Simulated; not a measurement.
# Phonons of HfN

HfN, cubic, space group F4̄3m (No. 216), with a = 4.867 Å. The phonons were computed with PBEsol by density-functional perturbation theory on 4 × 4 × 4 wavevectors, at the computed lattice constants.

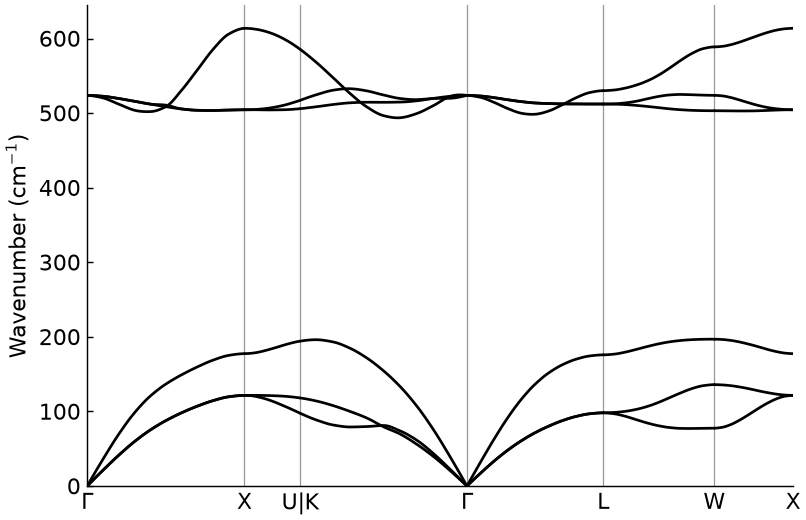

The top of the dispersion is 614 cm⁻¹, reached at X. Between 197 and 494 cm⁻¹ there are no modes; this gap parts the acoustic from the optical branches on these lines. The zero-point energy comes to 60 meV per atom.

| point | frequencies (cm⁻¹) |
| --- | --- |
| Γ | 0.0 (3×), 524 (3×) |
| X | 122 (2×), 178, 504 (2×), 614 |
| U, K | 97.7, 118, 194, 506, 517, 586 |
| L | 98.2 (2×), 176, 512 (2×), 530 |
| W | 77.6, 136, 197, 503, 524, 589 |

HfN normally takes another structure (Fm3̄m).

Cost of the run (DFPT phonons, PBEsol, HfN, 2 atoms, k-mesh 16×16×16, cutoff 420 eV, q-mesh 4×4×4): 12 min of wall time on 4 threads of Arm Neoverse V2, shared host.
